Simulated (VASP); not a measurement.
# LaOs2: the relaxed cell at several levels, part 2 of 3

How close do the usual functionals, with and without dispersion, come to the cell of LaOs2? The start is a cell from a database of measured crystal structures.

VASP 6.6.1, plane waves and PAW; the level of theory is named at each step.

Still holding for the runs below: The k-mesh is coarse for a metal.

So far. Step 2 (Relaxation with PBEsol): It ends with forces that vanish by symmetry and a pressure of -0.01 GPa. The volume lies -3.1 % from that of the database's start, which holds the thermal and zero-point expansion of its experiment. The conventional cell has a = 7.663 Å.

### Step 3. Relaxation with LDA

This step: LDA; plane waves and PAW (La, Os) (VASP 6.6.1).

LDA, the lowest rung, knows the local density alone.

File INCAR:

```
SYSTEM = LaOs2
PREC = Accurate
ENCUT = 520
EDIFF = 1E-06
NELM = 100
ISMEAR = -1
SIGMA = 0.05
LREAL = .FALSE.
ALGO = Normal
GGA = CA
NBANDS = 33
LASPH = .TRUE.
LORBIT = 11
LWAVE = .FALSE.
LCHARG = .FALSE.
KPAR = 2
IBRION = 2
NSW = 60
ISIF = 3
EDIFFG = -0.01
```

File POSCAR:

```
LaOs2
1.0
    0.0000000000      3.8715000000      3.8715000000
    3.8715000000      0.0000000000      3.8715000000
    3.8715000000      3.8715000000      0.0000000000
La Os
2 4
Direct
    0.0000000000      0.0000000000      0.0000000000
    0.2500000000      0.2500000000      0.2500000000
    0.6250000000      0.6250000000      0.6250000000
    0.1250000000      0.6250000000      0.6250000000
    0.6250000000      0.6250000000      0.1250000000
    0.6250000000      0.1250000000      0.6250000000
```

File KPOINTS:

```
Automatic mesh
0
Gamma
5 5 5
0 0 0
```

Potentials, in the order of the species: La and Os (PBE family, release 64).

Run with:

```sh
$ mpirun -np 2 vasp_std
```

Output:

```text
[banner, memory and clock lines left out]
running    2 mpi-ranks, on    1 nodes
 distrk:  each k-point on    1 cores,    2 groups
 distr:  one band on    1 cores,    1 groups

 POSCAR found type information on POSCAR LaOs
 POSCAR found :  2 types and       6 ions
 [... a notice as in an earlier step ...]

 LDA part: xc-table for (Slater(with rela. corr.)+CA(PZ))
 , standard interpolation
 POSCAR, INCAR and KPOINTS ok, starting setup
 FFT: planning ... GRIDC
 FFT: planning ... GRID_SOFT
 FFT: planning ... GRID
 WAVECAR not read
 entering main loop
       N       E                     dE             d eps       ncg     rms          rms(c)
DAV:   1     0.469420139574E+03    0.46942E+03   -0.20958E+04   668   0.240E+03
DAV:   2     0.672033974351E+02   -0.40222E+03   -0.38652E+03   780   0.403E+02
DAV:   3    -0.376320172827E+02   -0.10484E+03   -0.10167E+03   956   0.202E+02
DAV:   4    -0.641813456156E+02   -0.26549E+02   -0.25815E+02  1303   0.831E+01
DAV:   5    -0.690280365056E+02   -0.48467E+01   -0.46981E+01  1200   0.376E+01    0.311E+01
DAV:   6    -0.659303008075E+02    0.30977E+01   -0.19702E+02  1152   0.951E+01    0.864E+00
DAV:   7    -0.628173337284E+02    0.31130E+01   -0.22384E+01  1135   0.407E+01    0.617E+00
DAV:   8    -0.633567954979E+02   -0.53946E+00   -0.25114E+01  1176   0.275E+01    0.741E+00
DAV:   9    -0.620755051607E+02    0.12813E+01   -0.13146E+01  1272   0.296E+01    0.780E-01
DAV:  10    -0.621238583404E+02   -0.48353E-01   -0.55458E-01  1224   0.596E+00    0.541E-01
DAV:  11    -0.621212447193E+02    0.26136E-02   -0.23798E-02  1264   0.129E+00    0.263E-01
DAV:  12    -0.621207502560E+02    0.49446E-03   -0.24094E-02  1320   0.106E+00    0.139E-01
DAV:  13    -0.621202644337E+02    0.48582E-03   -0.82094E-03  1232   0.633E-01    0.573E-02
DAV:  14    -0.621202250455E+02    0.39388E-04   -0.25625E-04  1168   0.140E-01    0.351E-02
DAV:  15    -0.621202083129E+02    0.16733E-04   -0.72151E-05  1248   0.406E-02    0.132E-02
DAV:  16    -0.621202079091E+02    0.40379E-06   -0.38519E-06   752   0.174E-02
   1 F= -.62120208E+02 E0= -.62086664E+02  d E =-.621202E+02
 curvature:   0.00 expect dE= 0.000E+00 dE for cont linesearch  0.000E+00
 trial: gam= 0.00000 g(F)=  0.942E-52 g(S)=  0.853E+00 ort = 0.000E+00 (trialstep = 0.100E+01)
 search vector abs. value=  0.853E+00
 bond charge predicted
       N       E                     dE             d eps       ncg     rms          rms(c)
DAV:   1    -0.667036336122E+02   -0.45834E+01   -0.16302E+02   909   0.939E+01    0.242E+01
DAV:   2    -0.624369272815E+02    0.42667E+01   -0.17158E+01  1239   0.328E+01    0.681E+00
DAV:   3    -0.613973240495E+02    0.10396E+01   -0.29319E+00   966   0.174E+01    0.232E+00
DAV:   4    -0.613611692317E+02    0.36155E-01   -0.10326E+00  1320   0.677E+00    0.135E+00
DAV:   5    -0.613716930022E+02   -0.10524E-01   -0.86128E-02  1200   0.292E+00    0.783E-01
DAV:   6    -0.613846841040E+02   -0.12991E-01   -0.37837E-02  1296   0.142E+00    0.531E-01
DAV:   7    -0.613868517720E+02   -0.21677E-02   -0.21006E-02  1263   0.137E+00    0.127E-01
DAV:   8    -0.613866873151E+02    0.16446E-03   -0.10827E-03  1184   0.305E-01    0.607E-02
DAV:   9    -0.613866716825E+02    0.15633E-04   -0.60426E-05  1240   0.667E-02    0.431E-02
DAV:  10    -0.613866552849E+02    0.16398E-04   -0.76310E-05  1032   0.950E-02    0.852E-03
DAV:  11    -0.613866549716E+02    0.31323E-06   -0.20181E-05  1312   0.327E-02    0.612E-03
DAV:  12    -0.613866550207E+02   -0.49083E-07   -0.48110E-07   488   0.616E-03
   2 F= -.61386655E+02 E0= -.61348005E+02  d E =0.733553E+00
[...]
3 F= -.62249434E+02 E0= -.62214798E+02  d E =-.129226E+00
 curvature:  -0.13 expect dE=-0.202E-03 dE for cont linesearch -0.202E-03
 ZBRENT: interpolating
 opt :   0.2939  next Energy=   -62.249626 (dE=-0.129E+00)
 bond charge predicted
       N       E                     dE             d eps       ncg     rms          rms(c)
DAV:   1    -0.622502723518E+02   -0.83864E-03   -0.17298E-02   924   0.909E-01    0.216E-01
DAV:   2    -0.622497614003E+02    0.51095E-03   -0.22137E-03  1206   0.317E-01    0.652E-02
DAV:   3    -0.622496629626E+02    0.98438E-04   -0.44065E-04   991   0.212E-01    0.338E-02
DAV:   4    -0.622496541215E+02    0.88411E-05   -0.12243E-04  1320   0.749E-02    0.102E-02
DAV:   5    -0.622496549691E+02   -0.84760E-06   -0.90698E-06  1118   0.283E-02
   4 F= -.62249655E+02 E0= -.62214962E+02  d E =-.129447E+00
 curvature:  -0.12 expect dE=-0.292E-05 dE for cont linesearch -0.292E-05
 trial: gam=-0.00526 g(F)=  0.190E-50 g(S)=  0.239E-04 ort = 0.451E-02 (trialstep = 0.859E+00)
 search vector abs. value=  0.768E-09
 reached required accuracy - stopping structural energy minimisation
```

Wall time 68 s (2 MPI ranks of AMD EPYC 9R45, shared host); peak memory 0.44 GiB; 2 min of CPU time.

Parts of OUTCAR (step 3):

```text
 Found     10 irreducible k-points:

   NELECT =      54.0000    total number of electrons

 E-fermi :   9.2762

 k-point     1 :       0.0000    0.0000    0.0000
  band No.  band energies     occupation
    ...
     19       8.5293      2.00000
     20       8.5293      2.00000
     21       8.9868      1.99388
     22       8.9868      1.99388
     23       8.9868      1.99388
     24       9.4316      0.08552
     25       9.4316      0.08552
     26       9.4316      0.08552
     27       9.4728      0.03840
     28       9.4728      0.03840
    ...

 k-point     2 :       0.2000    0.0000    0.0000
  band No.  band energies     occupation
    ...
     21       8.4519      2.00000
     22       8.8080      1.99983
     23       8.8080      1.99983
     24       9.1682      1.79307
     25       9.3114      0.66169
     26       9.3334      0.48316
     27       9.3334      0.48316
     28       9.7435      0.00017
     29       9.7435      0.00017
     30      10.1492      0.00000
    ...

  Total       -0.0314646     -0.0314646     -0.0314646      0.0000000      0.0000000     -0.0000000
  in kB       -0.4532169     -0.4532169     -0.4532169      0.0000000      0.0000000     -0.0000000
  external PRESSURE =      -0.4532169 kB  Pullay stress =       0.0000000 kB

  energy-cutoff  :      520.00
  volume of cell :      111.23
      direct lattice vectors                 reciprocal lattice vectors
    -0.000000000  3.817088914  3.817088914    -0.130989875  0.130989875  0.130989875
     3.817088914  0.000000000  3.817088914     0.130989875 -0.130989875  0.130989875
     3.817088914  3.817088914 -0.000000000     0.130989875  0.130989875 -0.130989875

 POSITION                                       TOTAL-FORCE (eV/Angst)
 -----------------------------------------------------------------------------------
      0.00000      0.00000      0.00000         0.000000      0.000000      0.000000
      1.90854      1.90854      1.90854        -0.000000     -0.000000     -0.000000
      4.77136      4.77136      4.77136        -0.000000      0.000000     -0.000000
      4.77136      2.86282      2.86282         0.000000      0.000000     -0.000000
      2.86282      2.86282      4.77136         0.000000      0.000000     -0.000000
      2.86282      4.77136      2.86282         0.000000      0.000000     -0.000000
 -----------------------------------------------------------------------------------
    total drift:                                0.000000      0.000000      0.000000

  FREE ENERGIE OF THE ION-ELECTRON SYSTEM (eV)
  ---------------------------------------------------
  free  energy   TOTEN  =       -62.2496549691 eV

  energy  without entropy=      -62.1802685998  energy(sigma->0) =      -62.21496178

 total charge
# of ion       s       p       d       f       tot
--------------------------------------------------
    1        2.080   5.591   0.927   0.233   8.832
    2        2.080   5.591   0.927   0.233   8.832
    3        0.713   0.558   6.059   0.000   7.330
    4        0.713   0.558   6.059   0.000   7.330
    5        0.713   0.558   6.059   0.000   7.330
    6        0.713   0.558   6.059   0.000   7.330
--------------------------------------------------
tot          7.013  13.415  26.089   0.467  46.983

[... 9 parts as in an earlier step ...]

[... 5 further parts left out ...]
```

CONTCAR:

```
LaOs2
   1.00000000000000
    -0.0000000000000000    3.8170889138080208    3.8170889138080208
     3.8170889138080208    0.0000000000000000    3.8170889138080208
     3.8170889138080208    3.8170889138080208   -0.0000000000000000
  La              Os
     2     4
Direct
     0.0000000000000000    0.0000000000000000    0.0000000000000000
     0.2500000000000000    0.2500000000000000    0.2500000000000000
     0.6250000000000000    0.6250000000000000    0.6250000000000000
     0.1250000000000000    0.6250000000000000    0.6250000000000000
     0.6250000000000000    0.6250000000000000    0.1250000000000000
     0.6250000000000000    0.1250000000000000    0.6250000000000000
```

The PAW data sets were made with PBE, though LDA sets exist; this is a small mismatch.

The steps of the relaxation:

```csv
step,energy less that of the first step (eV),largest force (eV/Å),pressure (GPa),volume (Å³)
1,0.0000,0.0000,-8.21,116.06
2,0.7336,0.0000,27.44,100.19
3,-0.1292,0.0000,-0.37,111.40
4,-0.1294,0.0000,-0.05,111.23
```

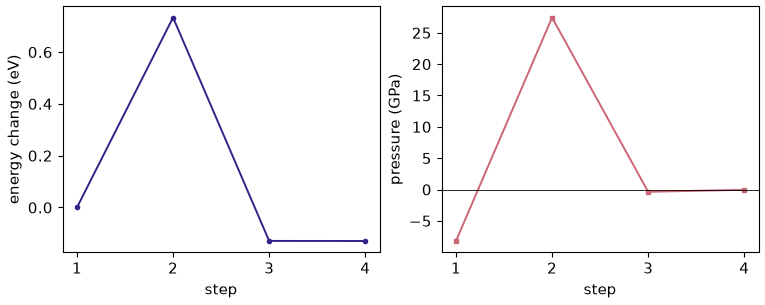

Energy and pressure along the relaxation.

```csv
"conventional cell, symmetrised",before,after,change
a (Å),7.743,7.634,-1.4 %
b (Å),7.743,7.634,-1.4 %
c (Å),7.743,7.634,-1.4 %
volume (Å³/atom),19.34,18.54,-4.2 %
```

The relaxed structure:

```xyz
6
Lattice="0.0000 3.8171 3.8171 3.8171 0.0000 3.8171 3.8171 3.8171 0.0000" Properties=species:S:1:pos:R:3 pbc="T T T"
La    0.0000    0.0000    0.0000
La    1.9085    1.9085    1.9085
Os    4.7714    4.7714    4.7714
Os    4.7714    2.8628    2.8628
Os    2.8628    2.8628    4.7714
Os    2.8628    4.7714    2.8628
```

This step gave:

```yaml
free_energy_toten: -62.2497 eV
energy_at_zero_smearing: -62.2150 eV
fermi_energy: 9.276 eV
pressure: -0.04532 GPa
scf_cycles_over_all_ionic_steps: 43
```

It ends at 18.54 Å³/atom, -4.2 % from the start, with -0.05 GPa left. The conventional cell has a = 7.634 Å.

### Step 4. Relaxation with PBE

This step: PBE; plane waves and PAW (La, Os) (VASP 6.6.1).

PBE, the usual starting point, adds the gradient of the density.

INCAR: that of step 3 with these lines changed.

```diff
@@ -9,3 +9,3 @@
 ALGO = Normal
-GGA = CA
+GGA = PE
 NBANDS = 33
```

POSCAR is that of step 3.

KPOINTS is that of step 3.

Run with:

```sh
$ mpirun -np 2 vasp_std
```

Output:

```text
[banner, memory and clock lines left out]
running    2 mpi-ranks, on    1 nodes
[...]
LDA part: xc-table for (Slater+PW92), standard interpolation
 POSCAR, INCAR and KPOINTS ok, starting setup
[...]
entering main loop
       N       E                     dE             d eps       ncg     rms          rms(c)
DAV:   1     0.479841544473E+03    0.47984E+03   -0.20974E+04   668   0.240E+03
DAV:   2     0.757949181863E+02   -0.40405E+03   -0.38838E+03   780   0.403E+02
DAV:   3    -0.295980493677E+02   -0.10539E+03   -0.10227E+03   956   0.202E+02
DAV:   4    -0.563784222842E+02   -0.26780E+02   -0.26032E+02  1302   0.838E+01
[...]
DAV:  14    -0.550034795586E+02    0.10875E-04   -0.34075E-05  1208   0.489E-02    0.184E-02
DAV:  15    -0.550034710453E+02    0.85133E-05   -0.36904E-05  1168   0.383E-02    0.721E-03
DAV:  16    -0.550034707664E+02    0.27883E-06   -0.18321E-06   600   0.124E-02
   1 F= -.55003471E+02 E0= -.54971021E+02  d E =-.550035E+02
[...]
2 F= -.54998593E+02 E0= -.54966217E+02  d E =0.487745E-02
 trial-energy change:    0.004877  1 .order    0.004738   -0.007763    0.017239
 step:   0.3034(harm=  0.3105)  dis= 0.00000  next Energy=   -55.004645 (dE=-0.117E-02)
[...]
N       E                     dE             d eps       ncg     rms          rms(c)
DAV:   1    -0.550294848048E+02   -0.30891E-01   -0.68392E-01   922   0.560E+00    0.121E+00
DAV:   2    -0.550087402796E+02    0.20745E-01   -0.92328E-02  1158   0.204E+00    0.405E-01
DAV:   3    -0.550049538394E+02    0.37864E-02   -0.16719E-02  1048   0.128E+00    0.190E-01
DAV:   4    -0.550045449644E+02    0.40888E-03   -0.49139E-03  1296   0.516E-01    0.618E-02
DAV:   5    -0.550045666305E+02   -0.21666E-04   -0.30522E-04  1248   0.155E-01    0.395E-02
DAV:   6    -0.550046046703E+02   -0.38040E-04   -0.38950E-05  1279   0.378E-02    0.236E-02
DAV:   7    -0.550046280751E+02   -0.23405E-04   -0.52824E-05  1256   0.738E-02    0.297E-03
DAV:   8    -0.550046265965E+02    0.14786E-05   -0.13685E-06   566   0.150E-02    0.188E-03
DAV:   9    -0.550046265685E+02    0.27957E-07   -0.35949E-07   378   0.943E-03
   3 F= -.55004627E+02 E0= -.54972210E+02  d E =-.115580E-02
[...]
reached required accuracy - stopping structural energy minimisation
```

It took 60 s on 2 MPI ranks; peak memory 0.53 GiB; 1.8 min of CPU time.

OUTCAR, selected parts (step 4):

```text
  Total        0.0033017      0.0033017      0.0033017      0.0000000      0.0000000      0.0000000
  in kB        0.0453917      0.0453917      0.0453917      0.0000000      0.0000000      0.0000000
  external PRESSURE =       0.0453917 kB  Pullay stress =       0.0000000 kB

 POSITION                                       TOTAL-FORCE (eV/Angst)
 -----------------------------------------------------------------------------------
      0.00000      0.00000      0.00000         0.000000     -0.000000     -0.000000
      1.93843      1.93843      1.93843         0.000000      0.000000      0.000000
      4.84607      4.84607      4.84607        -0.000000     -0.000000     -0.000000
      4.84607      2.90764      2.90764        -0.000000     -0.000000     -0.000000
      2.90764      2.90764      4.84607        -0.000000     -0.000000     -0.000000
      2.90764      4.84607      2.90764        -0.000000     -0.000000     -0.000000
 -----------------------------------------------------------------------------------
    total drift:                                0.000000      0.000000      0.000000

  FREE ENERGIE OF THE ION-ELECTRON SYSTEM (eV)
  ---------------------------------------------------
  free  energy   TOTEN  =       -55.0046265685 eV

  energy  without entropy=      -54.9397931671  energy(sigma->0) =      -54.97220987

[... 2 parts as in an earlier step ...]

[... 2 further parts left out ...]
[key lines of the parts left out:]
E-fermi :   8.9560
```

Step by step:

```csv
step,energy less that of the first step (eV),largest force (eV/Å),pressure (GPa),volume (Å³)
1,0.0000,0.0000,0.78,116.06
2,0.0049,0.0000,-1.72,117.65
3,-0.0012,0.0000,0.00,116.54
```

```csv
"conventional cell, symmetrised",before,after,change
a (Å),7.743,7.754,+0.1 %
b (Å),7.743,7.754,+0.1 %
c (Å),7.743,7.754,+0.1 %
volume (Å³/atom),19.34,19.42,+0.4 %
```

The relaxed structure:

```xyz
6
Lattice="0.0000 3.8769 3.8769 3.8769 0.0000 3.8769 3.8769 3.8769 0.0000" Properties=species:S:1:pos:R:3 pbc="T T T"
La    0.0000    0.0000    0.0000
La    1.9384    1.9384    1.9384
Os    4.8461    4.8461    4.8461
Os    4.8461    2.9076    2.9076
Os    2.9076    2.9076    4.8461
Os    2.9076    4.8461    2.9076
```

It ends at 19.42 Å³/atom, +0.4 % from the start, with 0.00 GPa left. The conventional cell has a = 7.754 Å.

### Step 5. Relaxation with r2SCAN

This step: r2SCAN; plane waves and PAW (La, Os) (VASP 6.6.1).

r2SCAN adds the kinetic-energy density, costs more than a GGA and is run with LASPH.

INCAR: that of step 4 with these lines changed.

```diff
@@ -9,5 +9,5 @@
 ALGO = Normal
-GGA = PE
+METAGGA = R2SCAN
+LASPH = .TRUE.
 NBANDS = 33
-LASPH = .TRUE.
 LORBIT = 11
```

POSCAR is that of step 4.

KPOINTS is that of step 4.

Run with:

```sh
$ mpirun -np 2 vasp_std
```

Output:

```text
[banner, memory and clock lines left out]
running    2 mpi-ranks, on    1 nodes
[...]
[... a notice as in an earlier step ...]

 LDA part: xc-table for (None), standard interpolation
 POSCAR, INCAR and KPOINTS ok, starting setup
[...]
entering main loop
       N       E                     dE             d eps       ncg     rms          rms(c)
DAV:   1     0.283913360298E+03    0.28391E+03   -0.21719E+04   668   0.247E+03
DAV:   2    -0.140259164122E+03   -0.42417E+03   -0.40848E+03   796   0.418E+02
DAV:   3    -0.253394998752E+03   -0.11314E+03   -0.11026E+03   964   0.212E+02
DAV:   4    -0.283045981314E+03   -0.29651E+02   -0.28889E+02  1295   0.897E+01
[...]
DAV:  14    -0.271900288852E+03    0.34524E-06   -0.44551E-05  1176   0.587E-02    0.158E-02
DAV:  15    -0.271900286433E+03    0.24188E-05   -0.19617E-05  1200   0.298E-02    0.311E-03
DAV:  16    -0.271900286776E+03   -0.34342E-06   -0.17021E-06   584   0.138E-02
   1 F= -.27190029E+03 E0= -.27187129E+03  d E =-.271900E+03
[...]
2 F= -.27188669E+03 E0= -.27185758E+03  d E =0.135964E-01
 trial-energy change:    0.013596  1 .order    0.014044   -0.019368    0.047456
 step:   0.2982(harm=  0.2898)  dis= 0.00000  next Energy=  -271.903187 (dE=-0.290E-02)
[...]
N       E                     dE             d eps       ncg     rms          rms(c)
DAV:   1    -0.271948876310E+03   -0.62187E-01   -0.16665E+00   920   0.879E+00    0.186E+00
DAV:   2    -0.271910194476E+03    0.38682E-01   -0.20897E-01  1133   0.309E+00    0.615E-01
DAV:   3    -0.271904209188E+03    0.59853E-02   -0.36709E-02  1079   0.197E+00    0.371E-01
DAV:   4    -0.271903085532E+03    0.11237E-02   -0.98986E-03  1280   0.772E-01    0.688E-02
DAV:   5    -0.271903137129E+03   -0.51597E-04   -0.77313E-04  1216   0.249E-01    0.391E-02
DAV:   6    -0.271903201230E+03   -0.64101E-04   -0.16496E-04  1312   0.768E-02    0.229E-02
DAV:   7    -0.271903219964E+03   -0.18734E-04   -0.85855E-05  1271   0.404E-02    0.113E-02
DAV:   8    -0.271903221068E+03   -0.11042E-05   -0.15763E-05  1272   0.244E-02    0.420E-03
DAV:   9    -0.271903221104E+03   -0.35791E-07   -0.74935E-07   420   0.907E-03
   3 F= -.27190322E+03 E0= -.27187422E+03  d E =-.293433E-02
[...]
reached required accuracy - stopping structural energy minimisation
```

Elapsed: 3.7 min, on 2 MPI ranks; peak memory 0.54 GiB.

Parts of OUTCAR (step 5):

```text
  Total       -0.0020975     -0.0020975     -0.0020975      0.0000000      0.0000000      0.0000000
  in kB       -0.0291440     -0.0291440     -0.0291440      0.0000000      0.0000000      0.0000000
  external PRESSURE =      -0.0291440 kB  Pullay stress =       0.0000000 kB

 POSITION                                       TOTAL-FORCE (eV/Angst)
 -----------------------------------------------------------------------------------
      0.00000      0.00000      0.00000         0.000000      0.000000     -0.000000
      1.93159      1.93159      1.93159        -0.000000     -0.000000     -0.000000
      4.82898      4.82898      4.82898         0.000000      0.000000      0.000000
      4.82898      2.89739      2.89739         0.000000      0.000000      0.000000
      2.89739      2.89739      4.82898         0.000000      0.000000      0.000000
      2.89739      4.82898      2.89739         0.000000      0.000000      0.000000
 -----------------------------------------------------------------------------------
    total drift:                                0.000000      0.000000      0.000000

  FREE ENERGIE OF THE ION-ELECTRON SYSTEM (eV)
  ---------------------------------------------------
  free  energy   TOTEN  =      -271.9032211039 eV

  energy  without entropy=     -271.8452169984  energy(sigma->0) =     -271.87421905

[... 2 parts as in an earlier step ...]

[... 2 further parts left out ...]
[key lines of the parts left out:]
E-fermi :   9.0324
```

(Continued in part 3 of 3.)

[Lines on the potential files, build, host, timing and source positions are cut from VASP's logs without a mark.]

[Logs are printed without paths, hosts, clocks, repeated set-up lines and the standing remarks that a program may print on its own settings, such as how far it seeks lower states.]

[Hosts, paths, dates, database ids (printed as entryN), source tags and the programs' standing remarks are cut or masked in the printed files.]

[A measured line is paired with the nearest computed mode of its activity, which favours agreement.]

[In band tables of VASP the shares of atoms and orbitals are scaled to a sum of 1 inside the atoms' spheres.]
